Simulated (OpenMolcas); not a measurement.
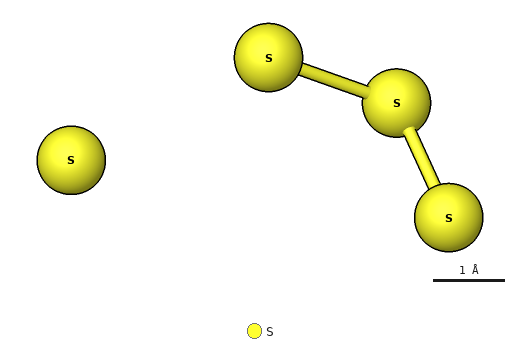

The structure (ball-and-stick view, seen at a tilt).

Single-point calculation, with input and output: S4 (charge −2) (part 1 of 2)

S4, charge −2, computed with PBE/STO-3G, RKS (OpenMolcas 26.06).

A bond length was changed on purpose from its optimised value.

## Input
```
>>> EXPORT MOLCAS_PRINT=2

&GATEWAY
 BasLib=$CurrDir
 Coord
 4
 angstrom
 S       -2.839890       0.841953       2.184751
 S        0.409070       0.724090       0.917360
 S        0.447450       0.225710      -1.132780
 S        0.590950      -1.741240      -1.426160
 Basis=STO-3G
 Group=NoSym

&SEWARD
 GridInput
 Grid=UltraFine
 End of Grid

&SCF
 Charge=-2
 KSDFT=PBE
 Thresholds=1e-10 1e-07 1e-07 1e-05
 PrOrbitals=1 1
```

Machine: 1 thread of Arm Neoverse V2, 24 GiB of memory available, shared host.

Run as:
```bash
export MOLCAS_MEM=1860
pymolcas test.input > test.log
```

## What the program printed
```
--- Start Module: gateway ---

                                              &GATEWAY

                       available to each process: 1.9 GB of memory, 1 thread

 Basis Set     1 Label: S.STO-3G
 Basis set is read from library:.
 basistype.tbl is not found

++    Symmetry information:
      ---------------------

                    Character Table for C1

                             E
                    a        1  x, y, xy, Rz, z, xz, Ry, yz, Rx, I
--

++    Basis set information:
      ----------------------

      Basis set label: S.STO-3G.........

      Electronic valence basis set:
      ------------------
      Associated Effective Charge  16.000000 au
      Associated Actual Charge     16.000000 au
      Nuclear Model: Point charge

      Shell  nPrim  nBasis  Cartesian Spherical Contaminant
         s       9       3        X
         p       6       2        X
--

++    Molecular structure info:
      -------------------------

                    ************************************************
                    **** Cartesian Coordinates / bohr, angstrom ****
                    ************************************************

     Center  Label                x              y              z                     x              y              z
        1      S1              -5.366614       1.591061       4.128581             -2.839890       0.841953       2.184751
        2      S2               0.773030       1.368332       1.733559              0.409070       0.724090       0.917360
        3      S3               0.845558       0.426530      -2.140644              0.447450       0.225710      -1.132780
        4      S4               1.116734      -3.290467      -2.695052              0.590950      -1.741240      -1.426160

                    ***************************************
                    *    InterNuclear Distances / bohr    *
                    ***************************************

               1 S1            2 S2            3 S3            4 S4
    1 S1       0.000000
    2 S2       6.594010        0.000000
    3 S3       8.902269        3.987694        0.000000
    4 S4      10.603069        6.437013        3.767887        0.000000

                    *******************************************
                    *    InterNuclear Distances / angstrom    *
                    *******************************************

               1 S1            2 S2            3 S3            4 S4
    1 S1       0.000000
    2 S2       3.489400        0.000000
    3 S3       4.710878        2.110197        0.000000
    4 S4       5.610903        3.406320        1.993880        0.000000
--

            Nuclear Potential Energy            263.63388419 au

--- Stop Module: gateway /rc=_RC_ALL_IS_WELL_ ---

--- Start Module: seward ---

                                              &SEWARD

                       available to each process: 1.9 GB of memory, 1 thread

               SEWARD will generate:
                  Multipole Moment integrals up to order  2
                  Kinetic Energy integrals
                  Nuclear Attraction integrals (point charge)
                  One-Electron Hamiltonian integrals
                  Velocity integrals
                  Orbital angular momentum around ( -0.6578   0.0239   0.2566 )
                  Velocity quadrupole around ( -0.6578   0.0239   0.2566 )
                  Two-Electron Repulsion integrals

                   Integrals are discarded if absolute value <: 1.00E-14
                   Integral cutoff threshold is set to       <: 1.00E-16

            Nuclear Potential Energy            263.63388419 au

      Basis set specifications :
      Symmetry species         a
      Basis functions           36

--- Stop Module: seward /rc=_RC_ALL_IS_WELL_ ---

--- Start Module: scf ---

                                                &SCF

                       available to each process: 1.9 GB of memory, 1 thread

 ###############################################################################
 ###     Minimized-density-differences option turned off!                    ###
 ###############################################################################
++    Input section:
      --------------

      Header of the integral files:

      Cartesian coordinates in angstrom:
      -----------------------------------------------------
      No.  Label        X            Y            Z
      -----------------------------------------------------
       1   S1        -2.83989000   0.84195300   2.18475100
       2   S2         0.40907000   0.72409000   0.91736000
       3   S3         0.44745000   0.22571000  -1.13278000
       4   S4         0.59095000  -1.74124000  -1.42616000
      -----------------------------------------------------
      Nuclear repulsion energy =  263.63388419
--

++    Orbital specifications:
      -----------------------

      Symmetry species               1
                                     a
      Frozen orbitals                0
      Aufbau                        33
      Start temperature = 0.500
      End temperature   = 0.010
      Temperature Factor= 0.460
      Deleted orbitals               0
      Total number of orbitals      36
      Number of basis functions     36
--

      Molecular charge                          -2.000

      Numerical integration parameters
      --------------------------------
      Radial quadrature type:                         MHL
      Size of radial grid:                            99
      Lebedev angular grid:                           41
      Angular grid pruned with the crowding factor:  1.00E+10
                                 and fading factor:  1.00E+01
      Screening threshold for integral computation:   1.00E-11
      Radial quadrature accuracy:                     1.00E-25
      Maximum batch size:                             128
      AO values are stored on disk
      The same grid will be used for all iterations.

      DFT functional specifications
      -----------------------------
      Using Libxc version: 6.2.2
      Please cite the following reference:
      S. Lehtola, C. Steigemann, M. J.T. Oliveira, and M. A.L. Marques.,  SoftwareX 7, 1–5 (2018) doi:10.1016/j.softx.2017.11.002

      * Perdew, Burke & Ernzerhof
        - J. P. Perdew, K. Burke, and M. Ernzerhof.,  Phys. Rev. Lett. 77, 3865 (1996) doi:10.1103/PhysRevLett.77.3865
        - J. P. Perdew, K. Burke, and M. Ernzerhof.,  Phys. Rev. Lett. 78, 1396 (1997) doi:10.1103/PhysRevLett.78.1396
      * Perdew, Burke & Ernzerhof
        - J. P. Perdew, K. Burke, and M. Ernzerhof.,  Phys. Rev. Lett. 77, 3865 (1996) doi:10.1103/PhysRevLett.77.3865
        - J. P. Perdew, K. Burke, and M. Ernzerhof.,  Phys. Rev. Lett. 78, 1396 (1997) doi:10.1103/PhysRevLett.78.1396

++    Optimization specifications:
      ----------------------------

      SCF Algorithm: Conventional
      D(i)-D(i-1) density differences are used
      Number of density matrices in core                 5
      Maximum number of NDDO SCF iterations            400
      Maximum number of HF SCF iterations              400
      Threshold for SCF energy change             1.00E-10
      Threshold for density matrix                1.00E-07
      Threshold for Fock matrix                   1.00E-07
      Threshold for linear dependence             1.00E-09
      Threshold at which DIIS is turned on        1.50E-01
      Maximum depth in the DIIS procedure                5
      Maximum depth in the BFGS Hessian update          30
      Threshold at which QNR/C2DIIS is turned on  7.50E-02
      Threshold for Norm(delta) (QNR/C2DIIS)      1.00E-05
      All orbitals punched on: SCFORB
--

      Input vectors read from INPORB
      Orbital file label: *Guess orbitals

++ Convergence information
                                   PBE        iterations: Energy and convergence statistics

Iter     Tot. PBE        One-elec.       Two-elec.     Energy      Max Dij or  Max Fij      DNorm      TNorm      AccCon     Time
         Energy          Energy          Energy        Change      Delta Norm                                                in Sec.

 The total and one-electron energies are shifted by a value of      1000. a.u.

   1  -572.607191507 -1859.045281224  1022.804205528   0.00E+00    1.77E-02*   5.05E-01*    1.36E+01   1.99E+02   None         0.
   2  -573.038794998 -1855.422223099  1018.749543912  -4.32E-01*   7.82E-02*   1.17E-01*    1.74E+00   1.99E+02   EDIIS        0.
   3  -573.038034070 -1859.769721612  1023.097803353   7.61E-04*   2.76E-02*   3.68E-02*    1.45E+00   1.99E+02   EDIIS        0.
   4  -573.201474796 -1849.856049948  1013.020690963  -1.63E-01*   1.24E-01*   4.04E-02*    3.88E+00   1.98E+02   EDIIS        0.
   5  -573.232126556 -1858.838003753  1021.971993009  -3.07E-02*   1.33E-01*   2.54E-02*    2.04E+00   1.99E+02   EDIIS        0.
   6  -573.751575996 -1853.332654509  1015.947194324  -5.19E-01*   3.04E-01*   5.91E-02*    1.61E+00   1.98E+02   EDIIS        0.
   7  -573.600727486 -1856.178569446  1018.943957771   1.51E-01*   1.63E-01*   4.43E-02*    2.16E+00   1.99E+02   EDIIS        0.
   8  -573.799439791 -1854.119632905  1016.686308925  -1.99E-01*   6.51E-01*   1.36E-02*    1.80E+00   1.99E+02   EDIIS        0.
   9  -573.763015312 -1853.423432829  1016.026533329   3.64E-02*   9.94E-02*   1.76E-02*    1.77E+00   1.98E+02   EDIIS        0.
  10  -573.629659748 -1856.659000683  1019.395456746   1.33E-01*   3.29E-01*   5.61E-03*    3.05E+00   1.99E+02   EDIIS        0.
  11  -573.651293856 -1852.040256074  1014.755078029  -2.16E-02*   8.67E-02*   1.04E-02*    1.56E+00   1.98E+02   EDIIS        0.
  12  -573.781200612 -1853.074310714  1015.659225913  -1.30E-01*   2.60E-01*   9.82E-03*    1.12E+00   1.98E+02   EDIIS        0.
  13  -573.623346313 -1856.446985776  1019.189755275   1.58E-01*   1.11E-01*   8.65E-03*    3.82E+00   1.99E+02   EDIIS        0.
  14  -573.593479146 -1856.548224449  1019.320861113   2.99E-02*   1.48E-01*   4.63E-03*    3.67E+00   1.99E+02   EDIIS        0.
  15  -573.603006578 -1856.558549847  1019.321659079  -9.53E-03*   2.71E-01*   6.42E-04*    3.67E+00   1.99E+02   EDIIS        0.

       Fermi aufbau procedure completed!
      nOcc=   33
```

The OpenMolcas run behind this (4 atoms in its input) took 16 s of wall time on one thread of Arm Neoverse V2. The machine was shared with other jobs.
